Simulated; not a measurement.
# EuAs3: which magnetic order is lowest

Does EuAs3 prefer parallel or opposed moments?

Calculated with an electronic-structure code; PBEsol with U = 6 eV on Eu f; plane-wave spin-polarised DFT, collinear, default PAW files, self-consistent single point.

## Step 1: The structure

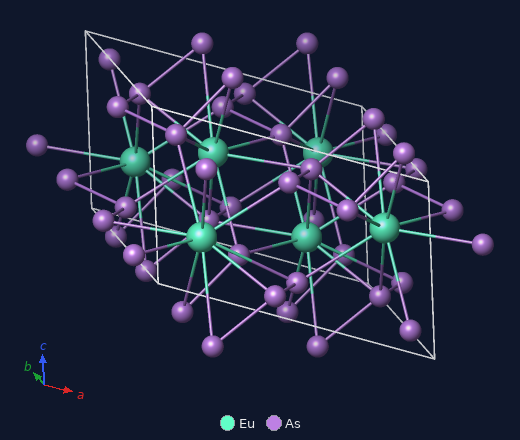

Start, viewed slightly off an axis; europium green, arsenic purple. This picture shows the conventional cell, with its axes. Some periodic images of atoms are drawn too.

## Step 2: Run 1 (ferro ++)

The density is converged from the given moments; the state reached depends on that start.

All moments start parallel, the simplest order.

input.yaml reads:

```yaml
crystal:
  lattice:
    - [4.696547138, -3.8199438, 0.0]
    - [4.696547138, 3.8199438, 0.0]
    - [-2.1688844478, 0.0, 5.3389780842]
  atoms:
    - { symbol: Eu, position: [0.83491374, 0.83491374, 0.66853574], spin: 7.0 }
    - { symbol: Eu, position: [0.16508626, 0.16508626, 0.33146426], spin: 7.0 }
    - { symbol: As, position: [0.50797848, 0.50797848, 0.2203646] }
    - { symbol: As, position: [0.49202152, 0.49202152, 0.7796354] }
    - { symbol: As, position: [0.63434257, 0.08973435, 0.1987683] }
    - { symbol: As, position: [0.08973435, 0.63434257, 0.1987683] }
    - { symbol: As, position: [0.36565743, 0.91026565, 0.8012317] }
    - { symbol: As, position: [0.91026565, 0.36565743, 0.8012317] }
magnetization:
  spin_polarized: true
kpoints:
  mp_grid: { grid: [8, 8, 8] }
hamiltonian:
  xc: pbesol
  hubbard:
    sites: [{ species: Eu, l: f, u_eff: 6.0 }]
    projectors: ortho-atomic
scf:
  occupations: { method: fermi_dirac, width: 0.15 }
  lower_state_search: "off"
checkpoint:
  write: ground.run
  compress: false
  write_wavefunctions: false
  write_every: 100000
```

Run with:

```
dft run input.yaml --threads 4 --pin off --max-ram 15360MiB --backend cpu --events-out ev --progress --plain --runs-dir out
```

Numbers of over 12 decimals in the logs are rounded to 6 here.

Log:

```text
band count auto-derived: 85, from the close of a first SCF at 83 (N_el = 124.0; filled up to band 62; 83 by the electrons, moments and atoms)
Engine: dft, aarch64-unknown-linux-gnu
Pseudopotentials: kind: paw
Pseudopotential: Eu, paw, valence charge 17, recommended cutoff 420 eV (normal), Eu.paw
Pseudopotential: As, paw, valence charge 15, recommended cutoff 420 eV (normal), As.paw
Functional definition: PBEsol
  exchange = pbesol_x
  correlation = pbesol_c
Crystal: 8 atoms, lattice volume = 191.568 Å³
Basis set: ecut = 420 eV, 3735 PW (Γ)
Bands: 83, of which v1, the nominal top of the filled ones, is band 62 counted from 1 (61 counted from 0)
Symmetry: 4 space group operations
Space group: C2/m (ITA 12), of the structure as read, at distance tolerance 5.8e-5 Å
Magnetic group: BNS 12.58 (UNI 65), of the structure as read, at distance tolerance 5.8e-5 Å
k-points: 150 of 512
Non-local potential: Eu, projectors of the file, l = 0: 3, l = 1: 2, l = 2: 2, l = 3: 3
Non-local potential: As, projectors of the file, l = 0: 2, l = 1: 2, l = 2: 3, l = 3: 1
PAW form: soft (Blöchl's): semilocal exchange-correlation on the pseudo side does not see the compensation charge
PAW frozen core: Eu, regenerated for the run's functional, and the local potential with it (the file was generated under x = pbe(κ = 0.804, μ = 0.219515), c = pbe(β = 0.066725))
PAW frozen core: As, regenerated for the run's functional, and the local potential with it (the file was generated under x = pbe(κ = 0.804, μ = 0.219515), c = pbe(β = 0.066725))
PAW one-centre angular grid: Eu, 590 points (default); XC on 64 Gauss nodes
PAW one-centre angular grid: As, 590 points (default); XC on 64 Gauss nodes
Initial density: superposition of atomic densities (chi_scale 0.1, normalization cell)
Starting moments: Σ|m| = 14 μB on 2 of 8 sites
Initial wavefunctions: pseudopotential atomic-orbital guess
Functional: x = pbesol(κ = 0.804, μ = 0.123457), c = pbesol(β = 0.046)
SCF iter   1: F=—  HF=-46208.519232 eV  |F-HF|=—  |Δ(HF+E_count)|=         —  Δρ=2.12e-1 (↑2.12e-1 ↓1.58e-1)  dr2=7.82e0  dr2_m=5.97e1  M=14.255 μB ∫|m|=14.995 μB  β_m=1.00  ethr=3.10e-3  ⟨swp⟩=5.6  Hψ=89884  notcnv=0
preconditioner: auto → Kerker (q_TF=auto, 2.538 Å⁻¹)  [metal: Δε(μ)=0.005 eV  Ē_g=10.109 eV  σ=0.150 eV  W_gap=0.01  n_scr=50 (ndim 8)  ℏωp=19.7 eV  f_vac=0.000  D(μ)=1.28/eV (n_scr^D=4)]
spin=Collinear: Kerker preconditioning applied to the charge; magnetization (m = ρ↑ − ρ↓) channel mixes plain (no charge-response kernel on spin).
SCF iter   2: F=—  HF=-46195.955951 eV  |F-HF|=—  |Δ(HF+E_count)|=    1.26e1  Δρ=4.03e-2 (↑4.03e-2 ↓1.69e-2)  dr2=2.84e0  dr2_m=1.16e0  M=14.064 μB ∫|m|=14.597 μB  β_m=1.00  ethr=3.10e-3  ⟨swp⟩=3.5  Hψ=69427  notcnv=0  defer=70
SCF iter   3: F=—  HF=-46199.574162 eV  |F-HF|=—  |Δ(HF+E_count)|=    3.62e0  Δρ=7.84e-3 (↑7.84e-3 ↓5.69e-3)  dr2=5.75e-1  dr2_m=9.65e-3  M=14.020 μB ∫|m|=14.404 μB  β_m=1.00  ethr=2.29e-3  ⟨swp⟩=3.5  Hψ=56750  notcnv=0  defer=1695
SCF iter   4: F=—  HF=-46205.224578 eV  |F-HF|=—  |Δ(HF+E_count)|=    5.65e0  Δρ=5.17e-3 (↑5.17e-3 ↓2.79e-3)  dr2=5.36e-2  dr2_m=1.44e-2  M=14.008 μB ∫|m|=14.329 μB  β_m=0.30  ethr=4.64e-4  ⟨swp⟩=2.9  Hψ=50219  notcnv=0  defer=1695
SCF iter   5: F=—  HF=-46208.849234 eV  |F-HF|=—  |Δ(HF+E_count)|=    3.62e0  Δρ=3.98e-3 (↑3.01e-3 ↓3.98e-3)  dr2=2.60e-2  dr2_m=1.52e-2  M=14.009 μB ∫|m|=14.317 μB  β_m=0.30  ethr=4.32e-5  ⟨swp⟩=2.5  Hψ=50036  notcnv=0  defer=1695
Mixer restart at iter 5: flushing history
spin-set hold released at iteration 5 (site moments contracting): the magnetisation degrees of freedom join the quasi-Newton model from the next iteration; the mixer history was flushed
SCF iter   6: F=—  HF=-46210.151753 eV  |F-HF|=—  |Δ(HF+E_count)|=    1.30e0  Δρ=3.96e-3 (↑3.53e-3 ↓3.96e-3)  dr2=1.57e-2  dr2_m=2.07e-2  M=14.005 μB ∫|m|=14.303 μB  β_m=0.62  ethr=2.10e-5  ⟨swp⟩=2.0  Hψ=44149  notcnv=0  defer=1695
SCF iter   7: F=—  HF=-46211.475294 eV  |F-HF|=—  |Δ(HF+E_count)|=    1.32e0  Δρ=1.47e-3 (↑1.47e-3 ↓1.28e-3)  dr2=2.55e-3  dr2_m=3.03e-3  M=14.003 μB ∫|m|=14.285 μB  β_m=0.74  ethr=1.26e-5  ⟨swp⟩=3.0  Hψ=57456  notcnv=0  defer=1699
SCF iter   8: F=—  HF=-46211.480446 eV  |F-HF|=—  |Δ(HF+E_count)|=   5.15e-3  Δρ=1.15e-3 (↑1.15e-3 ↓3.03e-4)  dr2=1.82e-3  dr2_m=7.91e-4  M=14.000 μB ∫|m|=14.281 μB  β_m=0.73  ethr=2.06e-6  ⟨swp⟩=2.0  Hψ=43094  notcnv=0  defer=1699
SCF iter   9: F=—  HF=-46211.480108 eV  |F-HF|=—  |Δ(HF+E_count)|=   3.37e-4  Δρ=3.58e-4 (↑3.58e-4 ↓1.44e-4)  dr2=6.42e-4  dr2_m=4.01e-5  M=14.004 μB ∫|m|=14.288 μB  β_m=0.63  ethr=1.47e-6  ⟨swp⟩=2.0  Hψ=42438  notcnv=0  defer=1699
SCF iter  10: F=—  HF=-46211.479960 eV  |F-HF|=—  |Δ(HF+E_count)|=   1.49e-4  Δρ=1.47e-4 (↑1.47e-4 ↓8.58e-5)  dr2=2.17e-4  dr2_m=5.96e-6  M=14.003 μB ∫|m|=14.286 μB  β_m=0.81  ethr=5.18e-7  ⟨swp⟩=1.6  Hψ=25864  notcnv=0  defer=1699
SCF iter  11: F=—  HF=-46211.479921 eV  |F-HF|=—  |Δ(HF+E_count)|=   3.83e-5  Δρ=1.94e-5 (↑1.71e-5 ↓1.94e-5)  dr2=7.65e-6  dr2_m=1.02e-7  M=14.002 μB ∫|m|=14.285 μB  β_m=0.75  ethr=1.75e-7  ⟨swp⟩=2.0  Hψ=33942  notcnv=0  defer=1699
SCF iter  12: F=—  HF=-46211.479893 eV  |F-HF|=—  |Δ(HF+E_count)|=   2.80e-5  Δρ=1.20e-5 (↑1.20e-5 ↓9.46e-6)  dr2=7.46e-7  dr2_m=4.96e-8  M=14.002 μB ∫|m|=14.285 μB  β_m=0.77  ethr=6.17e-9  ⟨swp⟩=2.0  Hψ=43300  notcnv=0  defer=1699
SCF iter  13: F=—  HF=-46211.479894 eV  |F-HF|=—  |Δ(HF+E_count)|=   2.00e-7  Δρ=6.18e-6 (↑3.52e-6 ↓6.18e-6)  dr2=1.75e-7  dr2_m=1.87e-8  M=14.002 μB ∫|m|=14.285 μB  β_m=0.89  ethr=6.02e-10  ⟨swp⟩=2.0  Hψ=41866  notcnv=0  defer=1699
SCF iter  14: F=-46211.479894 eV  HF=-46211.479894 eV  |F-HF|=7.09e-9  |Δ(HF+E_count)|=   1.65e-8  Δρ=1.41e-6 (↑1.41e-6 ↓1.32e-6)  dr2=2.53e-8  dr2_m=6.18e-10  M=14.002 μB ∫|m|=14.285 μB  ethr=8.06e-11  ⟨swp⟩=10.3  Hψ=102030  notcnv=0
SCF 1, on 83 bands, converged in 14 iterations: F = -46211.479894 eV; the run's SCF on all bands comes behind
  greatest PAW one-centre occupation: 1.000 electrons in one spin orbital (limit 2), on the Eu atom at site 1 (counted from 0), in its partial waves of l = 0
The result of the SCF on 83 bands, without forces or a stress, told ahead of the SCF on all bands, whose result is the run's:
SCF converged after 14 iterations
Magnetization: 14.0024 μB (69.0012 up, 54.9988 down)
Absolute magnetization: 14.2817 μB (∫|ρ↑−ρ↓|, with the PAW one-centre terms)
Spin contamination: 0.1106 ħ² per cell (⟨S²⟩ above its minimum at these occupations)
Per-site moments (μB) at R_I (Å): [(6.881361, 1.264703), (6.881361, 1.264703), (-0.00604882, 1.018315), (-0.00604882, 1.018315), (-0.021025, 1.018315), (-0.021025, 1.018315), (-0.021025, 1.018315), (-0.021025, 1.018315)]
Free energy (F): -46211.479894 eV
Harris-Foulkes:  -46211.479894 eV  (|F-HF|=7.09e-9)
Internal energy: -46211.376325 eV  (E = F + TS)
E sigma→0 (E₀):  -46211.428109 eV
Entropy (-TS):   -0.103568 eV (-12.946 meV/atom)
Fermi energy:    11.038401 eV
--- Per-component energies (eV) ---
  E_band       = -1377.325479
  E_kinetic    = 1320.047673
  E_local      = -14016.600285  (includes V_loc(G=0)·N_el)
  E_nonlocal   = -3043.113319
  E_hartree    = 7176.686629
  E_xc         = -823.674777
  E_vxc        = -879.835044  (∫ρ·V_xc dr)
  E_hubbard    = 0.418177  (on-site DFT+U / exact-exchange correction)
  E_vhub       = -40.865736  (the Hubbard potential's part of the band-sum identity)
  E_paw        = -23339.571320  (= ΣΔE_a)
  E_vpaw       = 929.660085  (= ΣTr[D̂ρ^β])
  E_aug_tail   = 0.000042  (compensation charges beyond the density's cutoff)
  E_ewald      = -13492.541379
  E_core_change = 6.972234  (= ΣΔE_core)
  E_smearing   = -0.103568  (= −TS)
  E_closure    = -0.000000  (closes the sum)
  Σ components = -46211.479894   (vs F -46211.479894, Δ=0.00e0)
--- Band table (eV; the first three rows and the last of 300) ---
  k-point 0 ↑: bands = [... 58 lower, 9.2344, 9.2444, 9.2572, 9.2662, 9.2818, 9.3398, 9.3473, 9.4966, ... 17 higher]
  k-point 1 ↑: bands = [... 58 lower, 9.2314, 9.2354, 9.2522, 9.2570, 9.2820, 9.3448, 9.3482, 9.4787, ... 17 higher]
  k-point 2 ↑: bands = [... 58 lower, 9.2252, 9.2306, 9.2373, 9.2652, 9.2784, 9.3222, 9.3931, 9.4189, ... 17 higher]
  k-point 149 ↓: bands = [... 58 lower, 12.6065, 13.3369, 13.5627, 13.5806, 14.5749, 14.7934, 15.2169, 15.3279, ... 17 higher]
Bands: 85, of which v1, the nominal top of the filled ones, is band 62 counted from 1 (61 counted from 0)
Initial density: handed on by an earlier stage of this run
Starting moments: Σ|m| = 14 μB on 2 of 8 sites; this step starts from the density that it was given
iter 1 solved again at ethr=6.86e-8 eV; its pass at ethr=3.10e-3 eV (dr2=8.51e-5 eV) is discarded
SCF iter   1: F=—  HF=-46211.479894 eV  |F-HF|=—  |Δ(HF+E_count)|=         —  Δρ=1.47e-6 (↑1.47e-6 ↓1.34e-6)  dr2=2.56e-8  dr2_m=7.94e-10  M=14.002 μB ∫|m|=14.285 μB  β_m=0.30  ethr=6.86e-8  ⟨swp⟩=3.5  Hψ=180024  notcnv=0
preconditioner: auto → Kerker (q_TF=auto, 2.538 Å⁻¹)  [metal: Δε(μ)=0.012 eV  Ē_g=12.127 eV  σ=0.150 eV  W_gap=0.02  n_scr=50 (ndim 8)  ℏωp=20.8 eV  f_vac=0.000  D(μ)=1.28/eV (n_scr^D=4)]
spin=Collinear: Kerker preconditioning applied to the charge; magnetization (m = ρ↑ − ρ↓) channel mixes plain (no charge-response kernel on spin).
SCF iter   2: F=-46211.479894 eV  HF=-46211.479894 eV  |F-HF|=5.09e-9  |Δ(HF+E_count)|=   7.00e-9  Δρ=1.18e-6 (↑1.18e-6 ↓1.10e-6)  dr2=1.83e-8  dr2_m=3.46e-10  M=14.002 μB ∫|m|=14.285 μB  ethr=2.07e-11  ⟨swp⟩=8.6  Hψ=108755  notcnv=0
SCF 2 converged in 2 iterations: F = -46211.479894 eV  dr2 = 1.83e-8
SCF converged after 16 iterations (14 of them on 83 bands)
Magnetization: 14.0024 μB (69.0012 up, 54.9988 down)
Absolute magnetization: 14.2817 μB (∫|ρ↑−ρ↓|, with the PAW one-centre terms)
Spin contamination: 0.1106 ħ² per cell (⟨S²⟩ above its minimum at these occupations)
Per-site moments (μB) at R_I (Å): [(6.881361, 1.264703), (6.881361, 1.264703), (-0.00604874, 1.018315), (-0.00604874, 1.018315), (-0.021024, 1.018315), (-0.021024, 1.018315), (-0.021024, 1.018315), (-0.021024, 1.018315)]
Free energy (F): -46211.479894 eV
Harris-Foulkes:  -46211.479894 eV  (|F-HF|=5.09e-9)
Internal energy: -46211.376325 eV  (E = F + TS)
E sigma→0 (E₀):  -46211.428109 eV
Entropy (-TS):   -0.103568 eV (-12.946 meV/atom)
Fermi energy:    11.038398 eV
--- Per-component energies (eV) ---
  E_band       = -1377.326945
  E_kinetic    = 1320.047749
  E_local      = -14016.601332  (includes V_loc(G=0)·N_el)
  E_nonlocal   = -3043.113485
  E_hartree    = 7176.687541
  E_xc         = -823.674806
  E_vxc        = -879.835074  (∫ρ·V_xc dr)
  E_hubbard    = 0.418174  (on-site DFT+U / exact-exchange correction)
  E_vhub       = -40.865750  (the Hubbard potential's part of the band-sum identity)
  E_paw        = -23339.571064  (= ΣΔE_a)
  E_vpaw       = 929.659796  (= ΣTr[D̂ρ^β])
  E_aug_tail   = 0.000042  (compensation charges beyond the density's cutoff)
  E_ewald      = -13492.541379
  E_core_change = 6.972234  (= ΣΔE_core)
  E_smearing   = -0.103568  (= −TS)
  E_closure    = -0.000000  (closes the sum)
  Σ components = -46211.479894   (vs F -46211.479894, Δ=0.00e0)
--- Band table (eV; the first three rows and the last of 300) ---
  k-point 0 ↑: bands = [... 58 lower, 9.2344, 9.2444, 9.2572, 9.2662, 9.2818, 9.3398, 9.3473, 9.4966, ... 19 higher]
  k-point 1 ↑: bands = [... 58 lower, 9.2314, 9.2354, 9.2522, 9.2570, 9.2820, 9.3447, 9.3481, 9.4787, ... 19 higher]
  k-point 2 ↑: bands = [... 58 lower, 9.2252, 9.2306, 9.2373, 9.2652, 9.2783, 9.3221, 9.3931, 9.4189, ... 19 higher]
  k-point 149 ↓: bands = [... 58 lower, 12.6065, 13.3369, 13.5627, 13.5806, 14.5749, 14.7934, 15.2169, 15.3279, ... 19 higher]
Occupation matrices written to <dir>
```

It took 3.9 min on 4 threads of Arm Neoverse V1, shared host; peak memory 3.6 GiB; 14 min of CPU time.

Site moment by atom:

```csv
atom,site moment (μB)
Eu1,6.88
Eu2,6.88
As3,-0.01
As4,-0.01
As5,-0.02
As6,-0.02
As7,-0.02
As8,-0.02
```

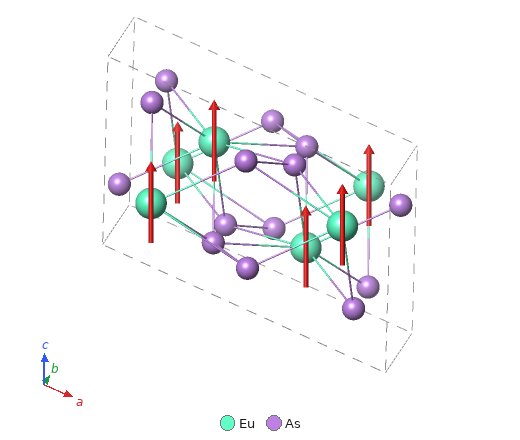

Site moment as arrows, the longest 6.88 μB. Up and down stand for the sign. Arrows give size and sign along the axis of quantisation, drawn up and down the page. Some periodic images of atoms are drawn too.

The run ends ferromagnetic, with moments up to 6.88 μB.

## Step 3: Run 2 (antiferro +−)

Opposed moments come next; the k mesh has the same density, so that energies compare.

Changes to input.yaml since step 2:

```diff
@@ -7,3 +7,3 @@
     - { symbol: Eu, position: [0.83491374, 0.83491374, 0.66853574], spin: 7.0 }
-    - { symbol: Eu, position: [0.16508626, 0.16508626, 0.33146426], spin: 7.0 }
+    - { symbol: Eu, position: [0.16508626, 0.16508626, 0.33146426], spin: -7.0 }
     - { symbol: As, position: [0.50797848, 0.50797848, 0.2203646] }
```

Log:

```text
[...]
Crystal: 8 atoms, lattice volume = 191.568 Å³
Basis set: ecut = 420 eV, 3735 PW (Γ)
Bands: 83, of which v1, the nominal top of the filled ones, is band 62 counted from 1 (61 counted from 0)
Symmetry: 2 space group operations
[...]
k-points: 150 of 512 (time reversal used)
[...]
Starting moments: Σ|m| = 14 μB on 2 of 8 sites
Starting magnetic order: antiferromagnet; an inversion exchanges its spin sublattices: spin-degenerate at every k-point
[...]
SCF iter   1: F=—  HF=-46208.674754 eV  |F-HF|=—  |Δ(HF+E_count)|=         —  Δρ=1.87e-1 (↑1.87e-1 ↓1.87e-1)  dr2=7.92e0  dr2_m=5.98e1  M=-0.000 μB ∫|m|=14.887 μB  β_m=1.00  ethr=3.10e-3  ⟨swp⟩=5.8  Hψ=94348  notcnv=0
[...]
SCF iter  14: F=-46211.478699 eV  HF=-46211.478699 eV  |F-HF|=1.03e-8  |Δ(HF+E_count)|=   2.09e-8  Δρ=1.39e-6 (↑1.39e-6 ↓1.23e-6)  dr2=2.58e-8  dr2_m=3.13e-10  M=0.000 μB ∫|m|=14.246 μB  ethr=8.06e-11  ⟨swp⟩=14.9  Hψ=105751  notcnv=0
SCF 1, on 83 bands, converged in 14 iterations: F = -46211.478699 eV; the run's SCF on all bands comes behind
[...]
SCF converged after 14 iterations
Magnetization: 0.0000 μB (62.0000 up, 62.0000 down)
Absolute magnetization: 14.2468 μB (∫|ρ↑−ρ↓|, with the PAW one-centre terms)
[...]
Per-site moments (μB) at R_I (Å): [(6.885335, 1.264703), (-6.885332, 1.264703), (-0.00202902, 1.018315), (0.00202889, 1.018315), (0.00502802, 1.018315), (0.00502802, 1.018315), (-0.0050281, 1.018315), (-0.0050281, 1.018315)]
Free energy (F): -46211.478699 eV
[...]
Internal energy: -46211.374961 eV  (E = F + TS)
E sigma→0 (E₀):  -46211.426830 eV
Entropy (-TS):   -0.103737 eV (-12.967 meV/atom)
Fermi energy:    11.044357 eV
[...]
--- Band table (eV; the first three rows and the last of 300) ---
  k-point 0 ↑: bands = [... 58 lower, 9.4174, 9.4301, 9.9402, 10.9574, 11.4759, 11.7432, 12.1775, 13.9252, ... 17 higher]
  k-point 1 ↑: bands = [... 58 lower, 9.4213, 9.5074, 9.8770, 11.0444, 11.4506, 12.2080, 12.2594, 13.6078, ... 17 higher]
  k-point 2 ↑: bands = [... 58 lower, 9.3817, 9.5451, 9.7592, 11.2902, 11.4402, 12.3914, 12.5751, 13.2030, ... 17 higher]
  k-point 149 ↓: bands = [... 58 lower, 9.4419, 9.6743, 9.9194, 10.2514, 11.1912, 11.2092, 12.2225, 12.5860, ... 17 higher]
Bands: 85, of which v1, the nominal top of the filled ones, is band 62 counted from 1 (61 counted from 0)
[...]
SCF iter   2: F=-46211.478699 eV  HF=-46211.478699 eV  |F-HF|=5.35e-9  |Δ(HF+E_count)|=   1.80e-8  Δρ=1.16e-6 (↑1.16e-6 ↓1.11e-6)  dr2=1.81e-8  dr2_m=2.87e-10  M=0.000 μB ∫|m|=14.246 μB  ethr=2.03e-11  ⟨swp⟩=10.3  Hψ=117503  notcnv=0
SCF 2 converged in 2 iterations: F = -46211.478699 eV  dr2 = 1.81e-8
SCF converged after 16 iterations (14 of them on 83 bands)
Magnetization: 0.0000 μB (62.0000 up, 62.0000 down)
Absolute magnetization: 14.2468 μB (∫|ρ↑−ρ↓|, with the PAW one-centre terms)
[...]
Per-site moments (μB) at R_I (Å): [(6.885336, 1.264703), (-6.885335, 1.264703), (-0.00202897, 1.018315), (0.00202895, 1.018315), (0.00502802, 1.018315), (0.00502802, 1.018315), (-0.00502804, 1.018315), (-0.00502804, 1.018315)]
Free energy (F): -46211.478699 eV
[...]
Internal energy: -46211.374962 eV  (E = F + TS)
E sigma→0 (E₀):  -46211.426830 eV
Entropy (-TS):   -0.103737 eV (-12.967 meV/atom)
Fermi energy:    11.044354 eV
[...]
--- Band table (eV; the first three rows and the last of 300) ---
  k-point 0 ↑: bands = [... 58 lower, 9.4174, 9.4301, 9.9402, 10.9574, 11.4759, 11.7432, 12.1775, 13.9252, ... 19 higher]
  k-point 1 ↑: bands = [... 58 lower, 9.4213, 9.5073, 9.8770, 11.0444, 11.4506, 12.2080, 12.2594, 13.6078, ... 19 higher]
  k-point 2 ↑: bands = [... 58 lower, 9.3817, 9.5451, 9.7592, 11.2902, 11.4402, 12.3914, 12.5751, 13.2030, ... 19 higher]
  k-point 149 ↓: bands = [... 58 lower, 9.4418, 9.6743, 9.9194, 10.2514, 11.1912, 11.2092, 12.2225, 12.5860, ... 19 higher]
Occupation matrices written to <dir>
```

Run time: 6.3 min. Hardware: 4 threads; peak memory 3.8 GiB.

Site moment by atom:

```csv
atom,site moment (μB)
Eu1,6.89
Eu2,-6.89
As3,0.00
As4,0.00
As5,0.01
As6,0.01
As7,-0.01
As8,-0.01
```

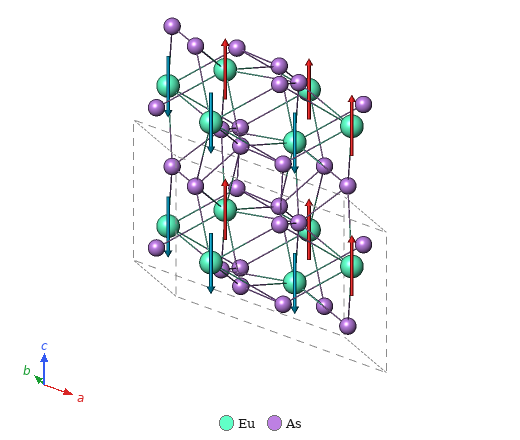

Site moment as arrows, the longest 6.89 μB. Up and down stand for the sign. Arrows give size and sign along the axis of quantisation, drawn up and down the page. The two directions have two colours. 1×1×2 conventional cells are drawn. Some periodic images of atoms are drawn too.

The run ends antiferromagnetic, with moments up to 6.89 μB, 0.149 meV an atom above the first run in free energy.

[end of part 1 of 2]

[Logs and program files are shortened in this print: banners, set-up blocks, solver, clock and traceback lines can be left out without a mark of their own.]

[Logs are printed without paths, hosts, clocks, repeated set-up lines and the standing remarks that a program may print on its own settings, such as how far it seeks lower states.]

[Hosts, paths, dates, database ids (printed as entryN), source tags and the programs' standing remarks are cut or masked in the printed files.]

[Where a cell is said to come from a database of computed structures, the database is the Materials Project.]
